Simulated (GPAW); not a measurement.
# SnS2 (P6_3mc): G0W0 with GPAW, start to end

Wanted: ground state, empty states, screening and self-energy for SnS2 (P6_3mc).

Main program and level: GPAW 26.7.0; LDA and many-body steps on it, plane waves.

## 1. Set-up

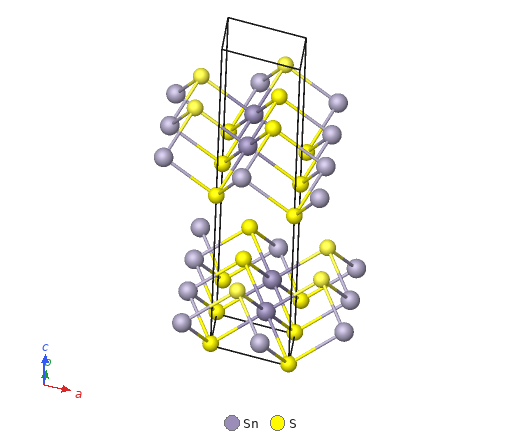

The cell as given, slightly off an axis (tin purple, sulfur yellow). 1×2×1 cells are drawn. Some periodic images of atoms are drawn too.

Coordinates:

```cif
data_structure
_symmetry_space_group_name_H-M 'P6_3mc'
_symmetry_Int_Tables_number 186
_cell_length_a 3.6758
_cell_length_b 3.6758
_cell_length_c 12.3389
_cell_angle_alpha 90.000
_cell_angle_beta 90.000
_cell_angle_gamma 120.000
_cell_volume 144.39
loop_
_atom_site_label
_atom_site_type_symbol
_atom_site_symmetry_multiplicity
_atom_site_Wyckoff_symbol
_atom_site_fract_x
_atom_site_fract_y
_atom_site_fract_z
_atom_site_occupancy
Sn1 Sn 2 b 0.33333 0.66667 0.62500 1
S1 S 2 b 0.66667 0.33333 0.74340 1
S2 S 2 a 0.00000 0.00000 0.00659 1
```

The cell and positions are those that the Materials Project relaxed with its own functionals (PBE, PBE+U or r2SCAN), kept fixed. This is not the form that SnS2 usually takes at ambient conditions.

## 2. Ground state

This step: GPAW 26.7.0; DFT, LDA, plane waves, PAW.

The ground-state density comes first.

File run.py:

```python
import json
import numpy as np
from gpaw.mpi import world
from ase import Atoms
from gpaw import GPAW, PW, FermiDirac

atoms = Atoms(['Sn', 'Sn', 'S', 'S', 'S', 'S'],
    cell=[[3.6758468805, 0.0000000000, 0.0000000000],
      [-1.8379234402, 3.1833767789, 0.0000000000],
      [0.0000000000, 0.0000000000, 12.3389486200]],
    scaled_positions=[[0.3333333333, 0.6666666667, 0.6250000000],
      [0.6666666667, 0.3333333333, 0.1250000000],
      [0.6666666667, 0.3333333333, 0.7434041200],
      [0.3333333333, 0.6666666667, 0.2434041200],
      [0.0000000000, 0.0000000000, 0.0065878100],
      [0.0000000000, 0.0000000000, 0.5065878100]],
    pbc=(True, True, True))
calc = GPAW(mode=PW(450),
    xc='LDA',
    kpts={'size': (6, 6, 2), 'gamma': True},
    occupations=FermiDirac(0.001),
    nbands=-9,
    convergence={'density': 1e-6, 'bands': -3},
    maxiter=100,
    txt='gs.txt')
atoms.calc = calc
res = {'energy': atoms.get_potential_energy()}
kpts = calc.get_ibz_k_points()
res['kpts'] = kpts
res['eigenvalues'] = [calc.get_eigenvalues(kpt=k) for k in range(len(kpts))]
res['n_electrons'] = calc.get_number_of_electrons()
calc.write('gs.gpw')

if world.rank == 0:
    with open('result.json', 'w') as f:
        json.dump(res, f, default=lambda x: x.tolist())
```

Run with:

```
$ mpirun -n 4 gpaw python run.py
```

Numbers of over 12 decimals in the logs are rounded to 6 here.

Output:

```text
__  _  _
 | _ |_)|_||  |
 |__||  | ||/\| - 26.7.0

Input parameters:
  mode=PW(ecut=450.000000),
  convergence={'density': 1e-06, 'bands': -3},
  kpts=MonkhorstPack(size=(6, 6, 2), gamma=True),
  maxiter=100,
  nbands=-9,
  occupations=Occupations(name='fermi-dirac', width=0.001, fixmagmom=False),
  xc=XC(name='LDA')
  [... matrices ...]
Diagonalizing LCAO Hamiltonian
Converting LCAO to pw mode

            S

        Sn

       S

        S

            Sn

       S

Atoms  # Å, Bohr magnetons
|   | symbol |         x |        y |        z |    initial magnetic moments |
| 0 |     Sn | -0.000000 | 2.122251 | 7.711843 | ( 0.0000,  0.0000,  0.0000) |
| 1 |     Sn |  1.837923 | 1.061126 | 1.542369 | ( 0.0000,  0.0000,  0.0000) |
| 2 |      S |  1.837923 | 1.061126 | 9.172825 | ( 0.0000,  0.0000,  0.0000) |
| 3 |      S | -0.000000 | 2.122251 | 3.003351 | ( 0.0000,  0.0000,  0.0000) |
| 4 |      S |  0.000000 | 0.000000 | 0.081287 | ( 0.0000,  0.0000,  0.0000) |
| 5 |      S |  0.000000 | 0.000000 | 6.250761 | ( 0.0000,  0.0000,  0.0000) |

Unit cell  # Å
| periodic |         x |        y |         z |   lengths |     angles |
|      yes |  3.675847 | 0.000000 |  0.000000 |  3.675847 |  90.000000 |
|      yes | -1.837923 | 3.183377 |  0.000000 |  3.675847 |  90.000000 |
|      yes |  0.000000 | 0.000000 | 12.338949 | 12.338949 | 120.000000 |

Number of symmetries: 6
Symmetry operations  # r_c * U_cc + t_c -> r_c
|   | kind |            matrix            |
| 0 |  σ   |  1, 1, 0,  0,-1, 0,  0, 0, 1 |
| 1 |  E   |  1, 0, 0,  0, 1, 0,  0, 0, 1 |
| 2 |  C3  |  0, 1, 0, -1,-1, 0,  0, 0, 1 |
| 3 |  σ   |  0,-1, 0, -1, 0, 0,  0, 0, 1 |
| 4 |  σ   | -1, 0, 0,  1, 1, 0,  0, 0, 1 |
| 5 |  C3  | -1,-1, 0,  1, 0, 0,  0, 0, 1 |

BZ-sampling:
  Number of BZ points: 72
  Number of IBZ points: 14

  Monkhorst-Pack size: [6, 6, 2]
  Monkhorst-Pack shift: [0.083333, 0.083333, 0.25]

K-points  # in reciprocal-cell coordinates
|     |                                coordinates |     weight |
|   0 | (  0.00000000,   0.00000000,   0.00000000) | 0.01388889 |
|   1 | (  0.00000000,   0.00000000,   0.50000000) | 0.01388889 |
|   2 | (  0.16666667,   0.00000000,   0.00000000) | 0.08333333 |
|   3 | (  0.16666667,   0.00000000,   0.50000000) | 0.08333333 |
|   4 | (  0.33333333,  -0.16666667,   0.00000000) | 0.08333333 |
|   5 | (  0.33333333,  -0.16666667,   0.50000000) | 0.08333333 |
|   6 | (  0.33333333,   0.00000000,   0.00000000) | 0.08333333 |
|   7 | (  0.33333333,   0.00000000,   0.50000000) | 0.08333333 |
|   8 | (  0.33333333,   0.33333333,   0.00000000) | 0.02777778 |
|   9 | (  0.33333333,   0.33333333,   0.50000000) | 0.02777778 |
| ... |                                            |            |
|  13 | (  0.50000000,   0.50000000,   0.50000000) | 0.04166667 |

Plane wave coefficients: 3155
Cutoff: 450.000000 eV

Spin-components: 1 (collinear spins)
Bands:           35
Projectors:      32
Spin-degeneracy: 2
Datatype:        complex128

  Storage: CPU
  Wave functions: 24_421_600 bytes (6_105_400 per core)
  Projectors: 18_141_760 bytes (4_535_440 per core)
  [... matrices ...]
Parallelization:
  kpt:    4
  domain: 1
  band:   1

Density:
  Valence electrons: 52.0
  Components: 1
  Grid points: [18 18 63]
  Charge: 0.0  # |e|

Potential:
  Grid points: [18 18 63]

species:
  Sn:
    name:    Tin
    Z:       50.0
    valence: 14
    core:    36
    charge:  0.0  # [|e|]
    compensation charges:
      type: gauss
      rc: 0.38  # [Å]
      lmax: 2
    cutoffs:
      filter: 2.23  # [Å]
      core: 2.35  # [Å]
    projectors
    | kind |    occ | energy [eV] | rcut [Å] |
    |   5s |  2.000 |     -10.799 |    1.201 |
    |   5p |  2.000 |      -3.869 |    1.270 |
    |   4d | 10.000 |     -25.910 |    1.185 |
    |    s |        |      16.413 |    1.201 |
    |    p |        |      23.342 |    1.270 |
    |    d |        |       1.302 |    1.185 |

    Using partial waves for Sn as LCAO basis

  S:
    name:    Sulfur
    Z:       16.0
    valence: 6
    core:    10
    charge:  0.0  # [|e|]
    compensation charges:
      type: gauss
      rc: 0.24  # [Å]
      lmax: 2
    cutoffs:
      filter: 1.77  # [Å]
      core: 1.66  # [Å]
    projectors
    | kind |    occ | energy [eV] | rcut [Å] |
    |   3s |  2.000 |     -17.278 |    0.974 |
    |   3p |  4.000 |      -7.106 |    0.979 |
    |    s |        |       9.933 |    0.974 |
    |    p |        |      20.105 |    0.979 |
    |    d |        |       0.000 |    0.900 |

    Using partial waves for S as LCAO basis

Reference energy: -379029.509396  # eV

eigensolver:
  PPCG
  Converge bands: -3
  niter=2

density mixing:
  MSR1-Mixer
  Pratt-step length: 0.05
  Maximum mixing coefficient: 0.75
  Old densities: 10
  SVD Regularization: 0.005
  Good broyden scale: 1.0
  Trust region scale: 1.0
  Backstep threshold: 4.0
  History deletion threshold: 6.0
  Fourier metric: weight=20.0, sigma=0.015

occupation numbers:
  Fermi-Dirac:
    width: 0.0010  # eV

poisson solver:
  ecut: 3600.000000  # eV

xc functional:
  name: None

Initialization done in: 0.918 s

convergence criteria:
- Maximum integral of absolute [dens]ity change: 1e-06 electrons / valence electron
- Maximum [total energy] change in last 3 cyles: 0.0005 eV / valence electron
- Maximum integral of absolute [eigenst]ate change: 4e-08 eV^2 / valence electron
maximum number of iterations: 100

SCF iterations
|iter     |     time |      energy | eigst |  dens |
|iter:   1|  |  -31.279458 | +0.66 |       |
|iter:   2|  |  -31.142960 | -0.85 | -1.15 |
|iter:   3|  |  -30.556768 | -1.20 | -1.21 |
|iter:   4|  |  -30.430750 | -1.33 | -1.53 |
|iter:   5|  |  -30.410371 | -2.06 | -1.89 |
|iter:   6|  |  -30.417769c| -1.83 | -2.50 |
|iter:   7|  |  -30.408144c| -2.23 | -2.39 |
|iter:   8|  |  -30.408157c| -3.25 | -3.34 |
|iter:   9|  |  -30.408158c| -3.82 | -3.79 |
|iter:  10|  |  -30.408157c| -4.27 | -4.16 |
|iter:  11|  |  -30.408157c| -5.14 | -4.53 |
|iter:  12|  |  -30.408157c| -6.05 | -5.13 |
|iter:  13|  |  -30.408157c| -6.97 | -5.63 |
|iter:  14|  |  -30.408157c| -7.84c| -5.95 |
|iter:  15|  |  -30.408157c| -8.48c| -6.47c|

Converged in 15 steps
SCF loop duration: 10.453 s (0.697 s/step)
Energy contributions relative to reference atoms: (reference = -379029.509396)
  [... matrices ...]
Energy contributions:
  Kinetic:          33.389208
  Coulomb:         -31.198652
  Zero:              0.028936
  External:          0.000000
  Xc:              -32.627650
  Entropy:          -0.000000
  Spinorbit:         0.000000
  ----------------------------
  Free energy:     -30.408157
  Extrapolated:    -30.408157

dipole moment: (-11.787721, -20.416931, -37.731395)  # |e|*Ang

Fermi level: 4.392
Eigenvalues  # (at kpt = [0.000, 0.000, 0.000])
| band index |      eig [eV] | occ [0-2] |
|          0 |       -17.079 |     2.000 |
|        ... |               |           |
|         18 |         3.013 |     2.000 |
|         19 |         3.076 |     2.000 |
|         20 |         3.076 |     2.000 |
|         21 |         3.423 |     2.000 |
|         22 |         3.423 |     2.000 |
|         23 |         3.499 |     2.000 |
|         24 |         3.499 |     2.000 |
|         25 |         3.579 |     2.000 |
|         26 |         5.401 |     0.000 |
[...]
|         30 |         8.797 |     0.000 |
|         31 |         8.797 |     0.000 |
|         32 |         8.874 |     0.000 |
|         33 |         8.874 |     0.000 |
|         34 |        12.728 |     0.000 |

Gap: 1.236 eV
Transition (v -> c):
  (s=0, k=4, n=25, [0.33, -0.17, 0.00]) -> (s=0, k=12, n=26, [0.50, 0.50, 0.00])
Direct/indirect transitions are different
Direct gap: 1.442 eV
Transition at: (s=0, k=12, n=25, [0.50, 0.50, 0.00])
# Writing to gs.gpw (mode='')
  [... matrices ...]
```

The job ended after 13 s (4 MPI ranks of Arm Neoverse V2, shared host; peak memory 0.75 GiB; 51 s of CPU time).

Numbers from this step:

```
total energy               : -30.41 eV
gap                        : 1.236 eV
k of the valence top       : 0.3333, -0.1667, 0
k of the conduction bottom : 0.5, 0.5, 0
least direct gap           : 1.442 eV
```

The gap is indirect, with the least direct gap 0.21 eV higher.

## 3. Empty states on the mesh, 3×3×1 mesh, 337 bands

The sums over transitions need many empty states on a uniform mesh; this step solves for them.

File run.py:

```python
import json
import numpy as np
from gpaw.mpi import world
from gpaw import GPAW

calc = GPAW('gs.gpw').fixed_density(kpts={'size': (3, 3, 1), 'gamma': True},
    parallel={'domain': 1, 'band': 1},
    txt='nscf.txt')
calc.diagonalize_full_hamiltonian(nbands=337)
calc.write('full.gpw', mode='all')
res = {}
kpts = calc.get_ibz_k_points()
res['kpts'] = kpts
res['eigenvalues'] = [calc.get_eigenvalues(kpt=k) for k in range(len(kpts))]
res['n_electrons'] = calc.get_number_of_electrons()

if world.rank == 0:
    with open('result.json', 'w') as f:
        json.dump(res, f, default=lambda x: x.tolist())
```

Run with:

```
$ mpirun -n 3 gpaw python run.py
```

Output:

```text
Diagonalizing LCAO Hamiltonian
Converting LCAO to pw mode
convergence criteria:
- Maximum integral of absolute [eigenst]ate change: 4e-08 eV^2 / valence electron
maximum number of iterations: 100

SCF iterations
|iter     |     time |      energy | eigst |  dens |
|iter:   1|  |             | +0.72 |       |
|iter:   2|  |             | -0.86 |       |
|iter:   3|  |             | -0.87 |       |
[...]
|iter:  15|  |             | -7.10 |       |
|iter:  16|  |             | -7.38 |       |
|iter:  17|  |             | -7.52c|       |
SCF steps: 17
  __  _  _
 | _ |_)|_||  |
 |__||  | ||/\| - 26.7.0

Input parameters:
  mode=PW(ecut=450.000000),
  convergence={'density': 1e-06, 'bands': -3},
  gpts=array([18, 18, 63]),
  kpts=MonkhorstPack(size=(3, 3, 1), gamma=True),
  maxiter=100,
  nbands=35,
  occupations=Occupations(name='fermi-dirac', width=0.001, fixmagmom=False),
  parallel={'domain': 1, 'band': 1},
  xc=XC(name='LDA')
Matrix size: 3115x3115
# Writing to full.gpw (mode='all')
  [... matrices ...]

timing:  # [seconds]
  Total: 25.766  # ━━━━━━━━━━━━━━━━━━━━━━━━━━━━━━━━━━━━━━━━━━━━━━━━━━━━━━━━━━
```

The job ended after 31 s (3 MPI ranks; peak memory 2.4 GiB).

Numbers from this step:

| Quantity | Value |
| --- | --- |
| gap | 1.819 eV |
| k of the valence top | 0, 0, 0 |
| k of the conduction bottom | 0.3333, 0, 0 |
| least direct gap | 1.822 eV |
| k points computed | 3 |
| lowest point of the top converged band, above the valence top | 88.7080 eV |

On this mesh the gap is 1.819 eV. The earlier step found 1.236 eV, so this mesh misses an edge.

## 4. Screening and self-energy, 3×3×1 mesh, 152 bands, screening to 60 eV

G0W0 replaces the xc potential by the self-energy, built once from these orbitals. Only a window of levels is corrected, while the sums run over the empty bands that the input names.

This step: G0W0 on LDA, plane waves, PAW.

File run.py:

```python
import json
import numpy as np
from gpaw.mpi import world
from gpaw.response.g0w0 import G0W0

gw = G0W0('full.gpw',
    filename='gw',
    kpts=[0, 1],
    bands=(24, 28),
    ecut=60,
    nbands=152,
    integrate_gamma='WS',
    ppa=True)
gw.calculate()
res = {mode: {k: v for k, v in r.items() if k != 'sigma_eskwn'}
       for mode, r in gw.all_results.items()}

if world.rank == 0:
    with open('result.json', 'w') as f:
        json.dump(res, f, default=lambda x: x.tolist())
```

Run with:

```
$ mpirun -n 4 gpaw python run.py
```

Output:

```text
Using integrator: PointIntegrator
FrequencyGridDescriptor(from 0.000+0.000j to 0.000+27.211j eV, 2 points)
Nonperiodic BCs:  [False False False]
Using integrator: PointIntegrator
FrequencyGridDescriptor(from 0.000+0.000j to 0.000+27.211j eV, 2 points)
Nonperiodic BCs:  [False False False]
  ___  _ _ _
 |   || | | |
 | | || | | |
 |__ ||_____|
 |___|

BZ k-points: Symmetries present (total): 6

  [... matrices ...]
9 k-points: 3 x 3 x 1 Monkhorst-Pack grid
3 k-points in the irreducible part of the Brillouin zone
       k-points in crystal coordinates                weights
   0:     0.00000000    0.00000000    0.00000000          1/9
   1:     0.33333333    0.00000000    0.00000000          6/9
   2:     0.33333333    0.33333333    0.00000000          2/9

Distributing spins, k-points and bands (1 x 2 x 4) over 4 processes
Number of blocks: 1

Quasi particle states:
k-points (IBZ indices): [0, 1]
Band range: (24, 28)
  [... matrices ...]
Computational parameters:
Plane wave cut-off: 60 eV
Number of bands: 152
Coulomb cutoff: None
Broadening: 0.1 eV

fxc modes: GW
Kernel: RPA
Using Godby-Needs plasmon-pole approximation:
  Fitting energy: i*E0, E0 = 1.000 Hartree
Summing all q:

Calculating screened Coulomb potential
No Coulomb truncation
FrequencyGridDescriptor(from 0.000+0.000j to 0.000+27.211j eV, 2 points)
Removing empty qpoint cache files...

Calculating chi0 body with:
    Ground state adapter containing:
    Number of spins: 1
    Number of kpoints: 9
    Number of irreducible kpoints: 3
    Number of completely occupied states: 26
    Number of partially occupied states: 26
    Occupied states memory: 8.098022 M / cpu

    Linear response parametrization:
    q_c: [0.0, 0.0, 0.0]
    Number of frequency points: 2
    Planewave cutoff: 60.0
    Number of bands: 152
    Number of planewaves: 141
    Broadening (eta): 1e-06
    comm.size: 4
    kncomm.size: 4
    blockcomm.size: 1

    Memory estimate of potentially large arrays:
        chi0_wGG: 0.606720 M / cpu
Integrating chi0 body.

Symmetries of q_c:
    Direct symmetries (Uq -> q): 6
    Indirect symmetries (TUq -> q): 6
In total 12 allowed symmetries.

  [... matrices ...]
3 groups of equivalent kpoints. 66.666667% reduction.

Integral kind: response function
Integrating chi0 head and wings.

Symmetries of q_c:
    Direct symmetries (Uq -> q): 6
    Indirect symmetries (TUq -> q): 6
In total 12 allowed symmetries.

  [... matrices ...]
3 groups of equivalent kpoints. 66.666667% reduction.

Integral kind: response function wings

Calculating chi0 body with:
    Ground state adapter containing:
    Number of spins: 1
    Number of kpoints: 9
    Number of irreducible kpoints: 3
    Number of completely occupied states: 26
    Number of partially occupied states: 26
    Occupied states memory: 8.098022 M / cpu

[... the further q-points ...]

Results:
f:      Occupation numbers
eps:     KS-eigenvalues [eV]
vxc:     KS vxc [eV]
exx:     Exact exchange [eV]
sigma:   Self-energies [eV]
dsigma:  Self-energy derivatives
Z:       Renormalization factors
qp:      QP-energies [eV]

k-point 0 (0): (0.000, 0.000, 0.000)                GW
band       f     eps     vxc     exx   sigma  dsigma       Z      qp
                                                                   GW
  24   1.000   3.499 -16.163 -18.616   2.404  -0.294   0.773   3.461
  25   1.000   3.579 -15.639 -18.318   2.607  -0.297   0.771   3.523
  26   0.000   5.401 -15.600 -11.199  -3.011  -0.250   0.800   6.512
  27   0.000   6.420 -16.598 -11.933  -3.116  -0.263   0.792   7.647

k-point 1 (1): (0.333, 0.000, 0.000)                GW
band       f     eps     vxc     exx   sigma  dsigma       Z      qp
                                                                   GW
  24   1.000   3.461 -15.548 -18.180   2.524  -0.295   0.772   3.378
  25   1.000   3.511 -16.026 -18.476   2.392  -0.295   0.772   3.466
  26   0.000   5.397 -14.744 -10.546  -2.885  -0.257   0.795   6.442
  27   0.000   5.669 -14.909 -10.575  -2.986  -0.259   0.794   6.740
```

It took 12 s on 4 MPI ranks; peak memory 1.5 GiB; 50 s of CPU time.

Numbers from this step:

```yaml
g0w0_gap_on_the_points_computed: 2.919 eV
least_direct_g0w0_gap_on_the_computed_points: 2.976 eV
z_at_the_valence_top: 0.7708
z_at_the_conduction_bottom: 0.7953
starting_gap_on_the_mesh: 1.819 eV
k_of_the_valence_top: 0, 0, 0
k_of_the_conduction_bottom: 0.3333, 0, 0
```

The gap on the mesh goes from 1.82 eV to 2.92 eV, a correction of +1.10 eV. The start differs from the 1.24 eV found before because the two sample other k points.

Limits: finite bands, cutoff and mesh; no spin-orbit coupling; coarse k mesh. v1 is the top filled band, c1 the lowest empty one. Levels before and after the correction, in eV, zero at the valence-band top of each column:

```csv
,conduction bottom,valence top
Kohn-Sham,1.82,0.00
G0W0,2.92,0.00
```

```
                    level  energy (eV)
Kohn-Sham            Γ v2       -0.080
Kohn-Sham            Γ v1        0.000
Kohn-Sham            Γ c1        1.822
Kohn-Sham            Γ c2        2.842
Kohn-Sham  (0.333 0 0) v2       -0.118
Kohn-Sham  (0.333 0 0) v1       -0.068
Kohn-Sham  (0.333 0 0) c1        1.819
Kohn-Sham  (0.333 0 0) c2        2.090
     G0W0            Γ v2       -0.062
     G0W0            Γ v1        0.000
     G0W0            Γ c1        2.989
     G0W0            Γ c2        4.124
     G0W0  (0.333 0 0) v2       -0.145
     G0W0  (0.333 0 0) v1       -0.057
     G0W0  (0.333 0 0) c1        2.919
     G0W0  (0.333 0 0) c2        3.217
```

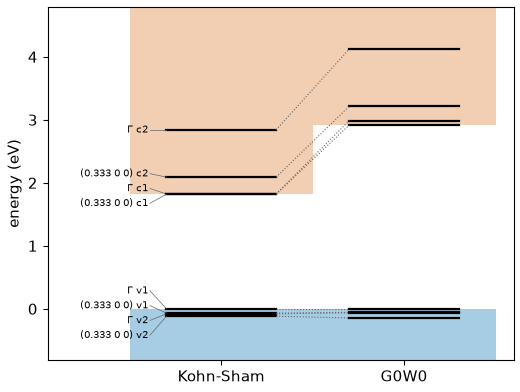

Levels before and after the correction. Shaded: valence and conduction bands.

## 5. Where the time went

Times are wall times on the hardware named with each run, good to a factor of about two.

```csv
step,time,share,memory (GiB)
ground state,13 s,23 %,0.75
empty states on the mesh,31 s,55 %,2.4
screening and self-energy,12 s,22 %,1.5
```

## 6. Results

- LDA gap: 1.24 eV, indirect
- G0W0 gap on the mesh: 2.92 eV
- G0W0 gap over the zone (rigid shift): 2.34 eV
- GW settings: 3×3×1 mesh, 152 bands, screening to 60 eV, Godby-Needs plasmon pole
- known limits: not at the basis limit; no spin-orbit coupling; coarse k mesh

**Reading.** G0W0 moves the gap on the mesh from 1.82 eV to 2.92 eV (+1.10 eV), with Z of 0.77 and 0.80 at the edges. The mesh misses the band edges by 0.58 eV in all; a rigid shift gives 2.34 eV for the zone. Only 2 of the mesh's irreducible points were corrected, so a valley elsewhere could overtake. The dearest step here is «empty states on the mesh». Bands and cutoff are finite, so the gap is not at the basis limit. The miss can reach some tenths of an eV and take either sign; the mesh is an error of its own. These stock PAW sets were not made for GW. In the G0W0 run levels were corrected at 2 k points alone, so a gap called «on the mesh» is the least over those, and an edge elsewhere would be missed. A denser mesh or path gives a starting gap of 1.24 eV: the GW mesh misses a band edge, so its gaps are not the fundamental one. The 3×3×1 mesh is coarse for this cell, which bears on the long-range parts of exchange and screening. The many-body steps are scalar-relativistic: spin-orbit coupling is not in them.

[Paths, hosts, dates, memory and timing lines, banners, echoed tables and standing remarks are left out of the program output.]

[Logs are printed without paths, hosts, clocks, repeated set-up lines and the standing remarks that a program may print on its own settings, such as how far it seeks lower states.]

[Runs of the session that timed out or met a known fault of the program may be left out.]

[Hosts, paths, dates, database ids (printed as entryN), source tags and the programs' standing remarks are cut or masked in the printed files.]
